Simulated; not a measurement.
# Ba_Sr (0) in a 54-atom cell of SrO (Fm-3m)

Aim: the structure, spin and electronic states of Ba_Sr in SrO (Fm-3m) with charge 0. The model is a cell of 54 host atoms with 1 Sr taken out and 1 Ba put in.

Program: an electronic-structure code. Level of theory: plane-wave PAW DFT, r2SCAN; relaxation and single points of a defect supercell. Results are calculated unless marked as measured.

### 1. Starting point

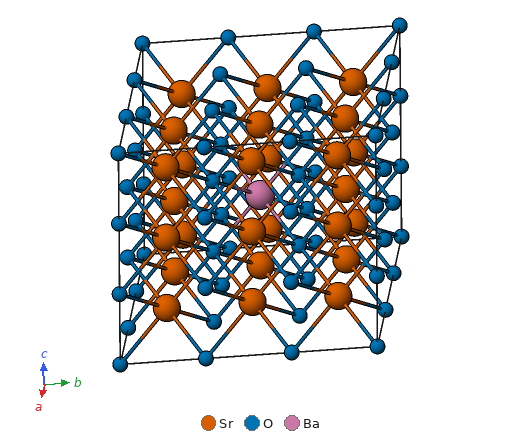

The starting structure, seen slightly off an axis (strontium orange, oxygen blue, barium pink). Bonds to atoms that aren't drawn are left out. Some periodic images of atoms are drawn too.

The cell holds 54 atoms: 26 Sr, 27 O and 1 Ba. Cell: a = 10.947 Å, b = 10.947 Å, c = 10.947 Å, α = 60.0°, β = 60.0°, γ = 60.0°. It derives from SrO (space group Fm-3m). Nearest the centre at fractional (0.500, 0.500, 0.500): Ba27 at 0.00 Å, O30 at 2.58 Å, O36 at 2.58 Å, O52 at 2.58 Å, O48 at 2.58 Å, O46 at 2.58 Å, O34 at 2.58 Å, Sr11 at 3.65 Å.

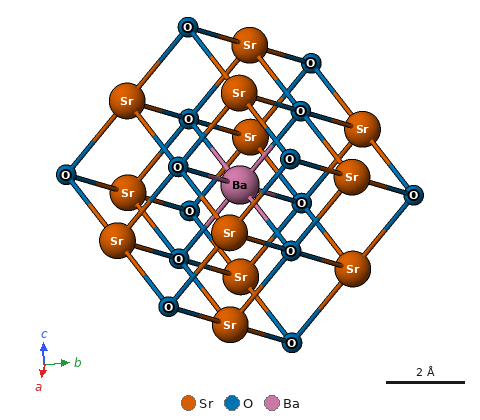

The atoms within 5 Å of the centre.

Known beforehand: the electronic dielectric constant, 3.86, and the static one, 21.43, computed on the host (DFPT, PBEsol, on the r2SCAN cell), and a cell off the functional's own equilibrium shifts the ionic part.

The cell's shortest repeat is 10.9 Å.

### 2. Relaxing the atoms, r2SCAN

Random displacements of about 0.05 Å break the site symmetry at the start, so that the relaxation can reach a distorted minimum if there is one. Forces are taken at one point at (¼, ¼, ¼).

The input, q0.relax/input.yaml:

```yaml
crystal:
  lattice:
    - [0.0, 7.74040792, 7.74040792]
    - [7.74040792, 0.0, 7.74040792]
    - [7.74040792, 7.74040792, 0.0]
  atoms:
    - { symbol: Sr, position: [0.16666667, 0.16666667, 0.16666667] }
    - { symbol: O, position: [0.0, 0.0, 0.0] }
    - { symbol: Sr, position: [0.16666667, 0.16666667, 0.5] }
    - { symbol: O, position: [0.0, 0.0, 0.33333333] }
    - { symbol: Sr, position: [0.16666667, 0.16666667, 0.83333333] }
    - { symbol: O, position: [0.0, 0.0, 0.66666667] }
    - { symbol: Sr, position: [0.16666667, 0.5, 0.16666667] }
    - { symbol: O, position: [0.0, 0.33333333, 0.0] }
    - { symbol: Sr, position: [0.16666667, 0.5, 0.5] }
    - { symbol: O, position: [0.0, 0.33333333, 0.33333333] }
    - { symbol: Sr, position: [0.16666667, 0.5, 0.83333333] }
    - { symbol: O, position: [0.0, 0.33333333, 0.66666667] }
    - { symbol: Sr, position: [0.16666667, 0.83333333, 0.16666667] }
    - { symbol: O, position: [0.0, 0.66666667, 0.0] }
    - { symbol: Sr, position: [0.16666667, 0.83333333, 0.5] }
    - { symbol: O, position: [0.0, 0.66666667, 0.33333333] }
    - { symbol: Sr, position: [0.16666667, 0.83333333, 0.83333333] }
    - { symbol: O, position: [0.0, 0.66666667, 0.66666667] }
    - { symbol: Sr, position: [0.5, 0.16666667, 0.16666667] }
    - { symbol: O, position: [0.33333333, 0.0, 0.0] }
    - { symbol: Sr, position: [0.5, 0.16666667, 0.5] }
    - { symbol: O, position: [0.33333333, 0.0, 0.33333333] }
    - { symbol: Sr, position: [0.5, 0.16666667, 0.83333333] }
    - { symbol: O, position: [0.33333333, 0.0, 0.66666667] }
    - { symbol: Sr, position: [0.5, 0.5, 0.16666667] }
    - { symbol: O, position: [0.33333333, 0.33333333, 0.0] }
    - { symbol: Ba, position: [0.5, 0.5, 0.5] }
    - { symbol: O, position: [0.33333333, 0.33333333, 0.33333333] }
    - { symbol: Sr, position: [0.5, 0.5, 0.83333333] }
    - { symbol: O, position: [0.33333333, 0.33333333, 0.66666667] }
    - { symbol: Sr, position: [0.5, 0.83333333, 0.16666667] }
    - { symbol: O, position: [0.33333333, 0.66666667, 0.0] }
    - { symbol: Sr, position: [0.5, 0.83333333, 0.5] }
    - { symbol: O, position: [0.33333333, 0.66666667, 0.33333333] }
    - { symbol: Sr, position: [0.5, 0.83333333, 0.83333333] }
    - { symbol: O, position: [0.33333333, 0.66666667, 0.66666667] }
    - { symbol: Sr, position: [0.83333333, 0.16666667, 0.16666667] }
    - { symbol: O, position: [0.66666667, 0.0, 0.0] }
    - { symbol: Sr, position: [0.83333333, 0.16666667, 0.5] }
    - { symbol: O, position: [0.66666667, 0.0, 0.33333333] }
    - { symbol: Sr, position: [0.83333333, 0.16666667, 0.83333333] }
    - { symbol: O, position: [0.66666667, 0.0, 0.66666667] }
    - { symbol: Sr, position: [0.83333333, 0.5, 0.16666667] }
    - { symbol: O, position: [0.66666667, 0.33333333, 0.0] }
    - { symbol: Sr, position: [0.83333333, 0.5, 0.5] }
    - { symbol: O, position: [0.66666667, 0.33333333, 0.33333333] }
    - { symbol: Sr, position: [0.83333333, 0.5, 0.83333333] }
    - { symbol: O, position: [0.66666667, 0.33333333, 0.66666667] }
    - { symbol: Sr, position: [0.83333333, 0.83333333, 0.16666667] }
    - { symbol: O, position: [0.66666667, 0.66666667, 0.0] }
    - { symbol: Sr, position: [0.83333333, 0.83333333, 0.5] }
    - { symbol: O, position: [0.66666667, 0.66666667, 0.33333333] }
    - { symbol: Sr, position: [0.83333333, 0.83333333, 0.83333333] }
    - { symbol: O, position: [0.66666667, 0.66666667, 0.66666667] }
  host:
    repeats: [3, 3, 3]
    atoms:
      - { symbol: Sr, position: [0.5, 0.5, 0.5] }
      - { symbol: O, position: [0.0, 0.0, 0.0] }
basis:
  ecutwfc: 500
  xc_grid: 2
hamiltonian:
  xc: r2scan
  pseudopotentials: { kind: paw, paw: { folder: soft_1 } }
kpoints:
  mp_grid: { grid: [1, 1, 1], shift: [0.25, 0.25, 0.25] }
scf:
  occupations: { method: fixed }
  max_iter: 80
output:
  forces: true
  charged_corrections:
    epsilon: 3.86
    static_epsilon: 21.43
    defect_position: [0.5, 0.5, 0.5]
relax:
  f_tol: 0.02
  max_steps: 80
  random_displacement: { amplitude: 0.05, seed: 2257 }
checkpoint:
  write: "../q0.relax.run"
  compress: false
  write_wavefunctions: true
  write_every: 100000
```

On the command line:

```
$ dft run input.yaml --threads 4 --pin off --max-ram 15073MiB --backend cpu --events-out ev --progress --plain --runs-dir out
```

Numbers of over 12 decimals in the logs are rounded to 6 here.

Log:

```text
[... repeated set-up lines and file paths are left out, and long positions are rounded to six places ...]
Engine: dft, aarch64-unknown-linux-gnu
Pseudopotentials: kind: paw
Pseudopotential: Sr, paw, valence charge 10, recommended cutoff 500 eV (meta_gga), soft_1/Sr.paw
Pseudopotential: O, paw, valence charge 6, recommended cutoff 500 eV (meta_gga), soft_1/O.paw
Pseudopotential: Ba, paw, valence charge 10, recommended cutoff 500 eV (meta_gga), soft_1/Ba.paw
Functional definition: r2SCAN
  parameter k0 = 0.174
  parameter k1 = 0.065
  parameter a1 = 4.9479
  exchange = r2scan_x(k0 = k0, k1 = k1, a1 = a1)
  correlation = r2scan_c
Crystal: 54 atoms, lattice volume = 927.516 Å³
Basis set: ecut = 500 eV, 23505 PW (Γ), exchange–correlation on 160×160×160 points (8 copies of the dense FFT grid, shifted against one another)
Bands: 270, of which v1, the nominal top of the filled ones, is band 216 counted from 1 (215 counted from 0)
Symmetry: 1 space group operations
k-points: 1
Non-local potential: Sr, projectors of the file, l = 0: 3, l = 1: 2, l = 2: 2
Non-local potential: O, projectors of the file, l = 0: 2, l = 1: 2, l = 2: 1
Non-local potential: Ba, projectors of the file, l = 0: 3, l = 1: 2, l = 2: 2, l = 3: 2
PAW form: soft (Blöchl's): semilocal exchange-correlation on the pseudo side does not see the compensation charge
PAW frozen core: Sr, regenerated for the run's functional (the file was generated under x = pbe(κ = 0.804, μ = 0.219515), c = pbe(β = 0.066725))
PAW frozen core: O, regenerated for the run's functional (the file was generated under x = pbe(κ = 0.804, μ = 0.219515), c = pbe(β = 0.066725))
PAW frozen core: Ba, regenerated for the run's functional (the file was generated under x = pbe(κ = 0.804, μ = 0.219515), c = pbe(β = 0.066725))
PAW one-centre angular grid: Sr, 302 points (default); XC on 160 Gauss nodes
PAW one-centre angular grid: O, 302 points (default); XC on 160 Gauss nodes
PAW one-centre angular grid: Ba, 302 points (default); XC on 160 Gauss nodes
Initial density: superposition of atomic densities (chi_scale 0.1, normalization cell, long waves kept (reshape's long-wave potential 0.04 eV rms))
Initial wavefunctions: pseudopotential atomic-orbital guess
Functional: x = r2scan, c = r2scan; τ floored in thin density (d = 2e-4 eV/Å³)
SCF iter   1: F=—  HF=-113838.807985 eV  |F-HF|=—  |Δ(HF+E_count)|=         —  Δρ=7.35e-2  dr2=3.96e1  dr2_τ=1.77e0  ethr=3.10e-3  ⟨swp⟩=14.0  Hψ=1600  notcnv=0  defer=54
preconditioner: auto → Resta (q_TF=auto, 2.402 Å⁻¹)  ε∞=3.2  [insulator: Δε(μ)=3.043 eV  Ē_g=16.075 eV  n_scr=228 (ndim 8)  ℏωp=23.7 eV  f_vac=0.000  ε∞_Penn≈3.2]
SCF iter   2: F=—  HF=-113838.235697 eV  |F-HF|=—  |Δ(HF+E_count)|=   5.72e-1  Δρ=2.94e-2  dr2=1.02e1  dr2_τ=1.30e0  ethr=3.10e-3  ⟨swp⟩=6.0  Hψ=623  notcnv=0  defer=50
SCF iter   3: F=—  HF=-113838.046648 eV  |F-HF|=—  |Δ(HF+E_count)|=   1.89e-1  Δρ=1.56e-2  dr2=2.47e0  dr2_τ=1.28e-1  ethr=2.37e-3  ⟨swp⟩=2.0  Hψ=304  notcnv=0  defer=51
SCF iter   4: F=—  HF=-113838.836423 eV  |F-HF|=—  |Δ(HF+E_count)|=   7.90e-1  Δρ=3.39e-3  dr2=1.02e-1  dr2_τ=1.03e-2  ethr=5.71e-4  ⟨swp⟩=6.0  Hψ=448  notcnv=0  defer=51
SCF iter   5: F=—  HF=-113838.861932 eV  |F-HF|=—  |Δ(HF+E_count)|=   2.55e-2  Δρ=1.34e-3  dr2=1.34e-2  dr2_τ=1.48e-3  ethr=2.37e-5  ⟨swp⟩=5.0  Hψ=381  notcnv=0  defer=52
SCF iter   6: F=—  HF=-113838.860562 eV  |F-HF|=—  |Δ(HF+E_count)|=   1.37e-3  Δρ=4.37e-4  dr2=1.22e-3  dr2_τ=1.92e-4  ethr=3.11e-6  ⟨swp⟩=2.0  Hψ=411  notcnv=0  defer=52
SCF iter   7: F=—  HF=-113838.862670 eV  |F-HF|=—  |Δ(HF+E_count)|=   2.11e-3  Δρ=9.96e-5  dr2=6.05e-5  dr2_τ=7.15e-6  ethr=2.82e-7  ⟨swp⟩=2.0  Hψ=409  notcnv=0  defer=52
SCF iter   8: F=-113838.862687 eV  HF=-113838.862690 eV  |F-HF|=3.53e-6  |Δ(HF+E_count)|=   2.04e-5  Δρ=2.75e-5  dr2=5.39e-6  dr2_τ=5.71e-7  ethr=2.31e-9  ⟨swp⟩=5.0  Hψ=1003  notcnv=0
SCF 1 converged in 8 iterations: F = -113838.862687 eV  dr2 = 5.39e-6
  greatest PAW one-centre occupation: 0.989 electrons in one spin orbital (limit 2), on the Sr atom at site 32 (counted from 0), in its partial waves of l = 0
relax step   1: F+E_penalty+E_count = -113838.86268678 eV  Δ(F+E_penalty+E_count) = +0.000e0 eV  max|allowed force component| = 1.095e0 eV/Å  Δτ_max = 0.0000 Å  (8 SCF iters, dr2 threshold 1.00e-5 eV, accepted)
[... the SCF cycles and remarks between the steps are left out from here to the last step ...]
relax step   2: F+E_penalty+E_count = -113838.68742754 eV  Δ(F+E_penalty+E_count) = +1.753e-1 eV  max|allowed force component| = 1.043e0 eV/Å  Δτ_max = 0.1948 Å  (7 SCF iters, dr2 threshold 7.49e-5 eV, rejected (line search))
relax step   3: F+E_penalty+E_count = -113839.50226540 eV  Δ(F+E_penalty+E_count) = -6.396e-1 eV  max|allowed force component| = 1.764e-1 eV/Å  Δτ_max = 0.0974 Å  (10 SCF iters, accepted)
relax step   4: F+E_penalty+E_count = -113839.53199953 eV  Δ(F+E_penalty+E_count) = -2.973e-2 eV  max|allowed force component| = 5.102e-3 eV/Å  Δτ_max = 0.0251 Å  (6 SCF iters, dr2 threshold 1.95e-6 eV, accepted)
iter 1 solved again at ethr=1.41e-10 eV; its pass at ethr=3.10e-3 eV (dr2=6.08e-7 eV) is discarded
SCF iter   1: F=—  HF=-113839.532000 eV  |F-HF|=—  |Δ(HF+E_count)|=         —  Δρ=9.92e-6  dr2=6.08e-7  dr2_τ=7.27e-8  ethr=1.41e-10  ⟨swp⟩=1.0  Hψ=686  notcnv=0  defer=51
SCF iter   2: F=—  HF=-113839.532000 eV  |F-HF|=—  |Δ(HF+E_count)|=   9.42e-8  Δρ=4.72e-6  dr2=1.37e-7  dr2_τ=2.25e-8  ethr=1.41e-10  ⟨swp⟩=2.0  Hψ=402  notcnv=0  defer=51
SCF iter   3: F=-113839.532000 eV  HF=-113839.532000 eV  |F-HF|=3.02e-8  |Δ(HF+E_count)|=   6.38e-8  Δρ=2.56e-6  dr2=4.61e-8  dr2_τ=4.26e-9  ethr=2.31e-11  ⟨swp⟩=4.0  Hψ=709  notcnv=0
SCF 5 converged in 3 iterations: F = -113839.532000 eV  dr2 = 4.61e-8
relax step   5: F+E_penalty+E_count = -113839.53199976 eV  Δ(F+E_penalty+E_count) = -2.249e-7 eV  max|allowed force component| = 5.046e-3 eV/Å  Δτ_max = 0.0000 Å  (3 SCF iters, accepted)
NSCF: frozen V_eff on 1 k-points
the search or the solves at the SCF's close may have found levels that the self-consistency loop had missed (the run counts none). By its estimate they hold under 1e-12 electrons; where the run keeps them, the occupations were computed again with them
the band table was solved once a step of the walk had ended and its energy, with any forces and stress, was formed, with the checks that follow a solve (1407 applications of the Hamiltonian). They found nothing against the state; [...]
iter 1 solved again at ethr=1.07e-11 eV; its pass at ethr=3.10e-3 eV (dr2=4.62e-8 eV) is discarded
SCF iter   1: F=—  HF=-113839.532000 eV  |F-HF|=—  |Δ(HF+E_count)|=         —  Δρ=2.56e-6  dr2=4.61e-8  dr2_τ=4.26e-9  ethr=1.07e-11  ⟨swp⟩=1.0  Hψ=751  notcnv=0
SCF iter   2: F=-113839.532000 eV  HF=-113839.532000 eV  |F-HF|=1.31e-8  |Δ(HF+E_count)|=   2.18e-8  Δρ=1.54e-6  dr2=1.85e-8  dr2_τ=1.33e-9  ethr=1.07e-11  ⟨swp⟩=3.0  Hψ=573  notcnv=0
SCF 6 converged in 2 iterations: F = -113839.532000 eV  dr2 = 1.85e-8
NSCF: frozen V_eff on 1 k-points
the band table was solved once a step of the walk had ended and its energy, with any forces and stress, was formed, with the checks that follow a solve (957 applications of the Hamiltonian). They found nothing against the state; [...]
SCF converged after 2 iterations
Free energy (F): -113839.532000 eV
Harris-Foulkes:  -113839.532000 eV  (|F-HF|=1.31e-8)
Internal energy: -113839.532000 eV  (E = F + TS)
E sigma→0 (E₀):  -113839.532000 eV
Fermi energy:    7.608749 eV
--- Per-component energies (eV) ---
  E_band       = -1825.953814
  E_kinetic    = 10883.921519
  E_local      = -23573.453903  (includes V_loc(G=0)·N_el)
  E_nonlocal   = 7536.247459
  E_hartree    = 6349.067918
  E_xc         = -6449.452108
  E_vxc        = -7418.955369  (∫ρ·V_xc dr)
  E_paw        = -80173.497697  (= ΣΔE_a)
  E_vpaw       = -2376.742521  (= ΣTr[D̂ρ^β])
  E_aug_tail   = 0.007509  (compensation charges beyond the density's cutoff)
  E_vtau       = 424.884835  (kinetic-family band-sum trace: ∫τ·v_τ [+ j·A + Jᵃ·Aᵃ] dr)
  E_ewald      = -28407.783763
  E_core_change = -4.588933  (= ΣΔE_core)
  E_smearing   = -0.000000  (= −TS)
  E_closure    = -0.000000  (closes the sum)
  Σ components = -113839.532000   (vs F -113839.532000, Δ=0.00e0)
--- Forces (eV/Å), atoms counted from 1 ---
  atom   1  Sr    -0.00010498    -0.00018076    -0.00066734
  atom   2  O      0.00021375     0.00058686    -0.00037672
  [... 6 atoms left out ...]
  atom   9  Sr     0.00088674     0.00118581    -0.00117506
  [... 1 atom left out ...]
  atom  11  Sr    -0.00142880     0.00123530    -0.00085913
  [... 3 atoms left out ...]
  atom  15  Sr    -0.00090574     0.00099276     0.00095237
  [... 11 atoms left out ...]
  atom  27  Ba     0.00030861     0.00127054     0.00068848
  [... 2 atoms left out ...]
  atom  30  O      0.00020554     0.00001904    -0.00442408
  [... 3 atoms left out ...]
  atom  34  O      0.00218975    -0.00505279     0.00034102
  [... 1 atom left out ...]
  atom  36  O      0.00489776    -0.00323159    -0.00062915
  [... 9 atoms left out ...]
  atom  46  O     -0.00422862    -0.00010329     0.00016508
  [... 1 atom left out ...]
  atom  48  O     -0.00085899     0.00414339     0.00071201
  [... 3 atoms left out ...]
  atom  52  O     -0.00025191    -0.00177787     0.00492676
  [... 2 atoms left out ...]
  max |Σ_I F_I| component: 7.93e-3 eV/Å
--- Band table (eV) ---
  k-point 0: bands = ["-25.7359", "-25.6879", "-25.6627", "-25.6626", [... 262 left out ...] "15.6317", "15.6490", "15.6491", "15.7242"]
--- Relaxed structure (5 steps of the walk, 4 accepted, 0 SCFs on fresh bases) ---
  F+E_penalty+E_count = -113839.53199976 eV   max|allowed force component| = 5.046e-3 eV/Å
  atoms:
    - { symbol: Sr, position: [0.166625, 0.166052, 0.166389] }
    - { symbol: O, position: [5.91824767272554e-5, -0.000477, -0.000206] }
    [... 6 atoms left out ...]
    - { symbol: Sr, position: [0.164971, 0.499541, 0.499784] }
    [... 1 atom left out ...]
    - { symbol: Sr, position: [0.164973, 0.499511, 0.834896] }
    [... 3 atoms left out ...]
    - { symbol: Sr, position: [0.164969, 0.834573, 0.499817] }
    [... 11 atoms left out ...]
    - { symbol: Ba, position: [0.500046, 0.499483, 0.499805] }
    [... 2 atoms left out ...]
    - { symbol: O, position: [0.328042, 0.327474, 0.671840] }
    [... 3 atoms left out ...]
    - { symbol: O, position: [0.328075, 0.671462, 0.327776] }
    [... 1 atom left out ...]
    - { symbol: O, position: [0.328086, 0.671432, 0.671879] }
    [... 9 atoms left out ...]
    - { symbol: O, position: [0.672102, 0.327444, 0.327808] }
    [... 1 atom left out ...]
    - { symbol: O, position: [0.672037, 0.327443, 0.671854] }
    [... 3 atoms left out ...]
    - { symbol: O, position: [0.672089, 0.671449, 0.327819] }
    [... 2 atoms left out ...]
```

The job ended after 2 min (4 threads of Arm Neoverse V1, shared host; peak memory 2.3 GiB).

The steps of the relaxation:

| step | energy less that of the first step (eV) | largest force component (eV/Å) |
| --- | --- | --- |
| 1 | 0.0000 | 1.0948 |
| 2 | 0.1753 | 1.0434 |
| 3 | -0.6396 | 0.1764 |
| 4 | -0.6693 | 0.0051 |
| 5 | -0.6693 | 0.0050 |

Relaxation step 2 was tried and not accepted.

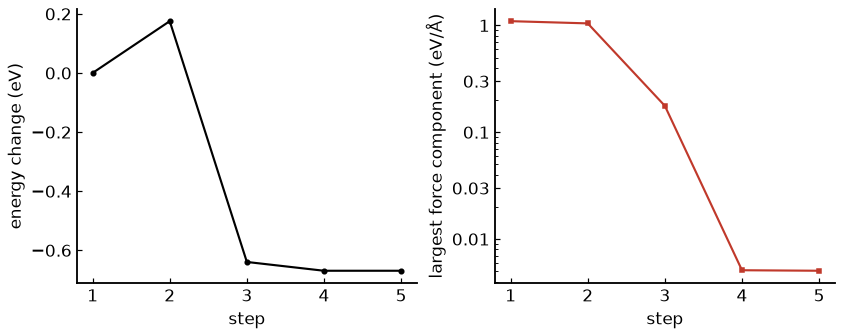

Energy and largest force along the relaxation.

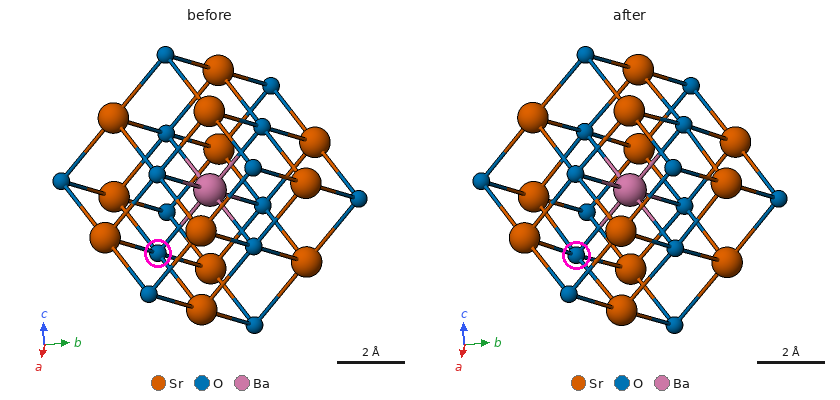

Before and after: the atoms that start within 5 Å of the centre. O46, which moves most, is ringed if it is among them.

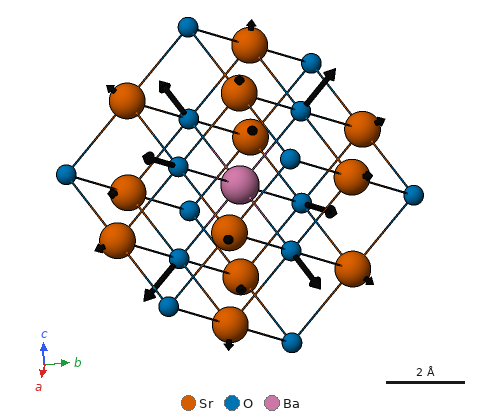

Displacements in the relaxation from the typed sites near the centre, exaggerated, the mean shift taken out; the longest in the cell stands for 0.08 Å.

The atoms that moved most (Å, from the sites as typed, ahead of the random displacement, the mean shift of all atoms taken out):

| atom | dx | dy | dz | length |
| --- | --- | --- | --- | --- |
| O46 | -0.083 | 0.000 | 0.000 | 0.083 |
| O30 | 0.000 | 0.000 | -0.083 | 0.083 |
| O34 | -0.001 | -0.083 | 0.000 | 0.083 |
| O48 | 0.000 | 0.083 | -0.001 | 0.083 |
| O36 | 0.083 | 0.001 | 0.000 | 0.083 |
| O52 | 0.000 | 0.000 | 0.082 | 0.082 |
| Sr25 | -0.014 | -0.014 | 0.000 | 0.019 |
| Sr23 | 0.000 | 0.014 | -0.014 | 0.019 |

The largest force component ends at 0.0050 eV/Å, within the tolerance of 0.02 eV/Å. The energy fell by 0.67 eV, counted from the randomly displaced start.

Neighbours of Ba27 at the end:

| atom | distance (Å) |
| --- | --- |
| O34 | 2.663 |
| O52 | 2.663 |
| O30 | 2.663 |
| O36 | 2.663 |
| O46 | 2.663 |
| O48 | 2.663 |
| Sr21 | 3.667 |
| Sr9 | 3.668 |
| Sr45 | 3.668 |
| Sr31 | 3.668 |
| Sr25 | 3.668 |
| Sr11 | 3.668 |
| Sr43 | 3.668 |
| Sr15 | 3.668 |
| Sr39 | 3.668 |
| Sr33 | 3.668 |

[end of part 1 of 2]

[Logs are printed without paths, hosts, clocks, repeated set-up lines and the standing remarks that a program may print on its own settings, such as how far it seeks lower states.]

[Hosts, paths, dates, database ids (printed as entryN), source tags and the programs' standing remarks are cut or masked in the printed files.]

[A defect's name tells the site on which it was built; relaxed atoms can leave that site.]

[For some hosts the program warned that the k-mesh of the response run may be too coarse for force constants and the static dielectric constant; such warnings are not shown here.]
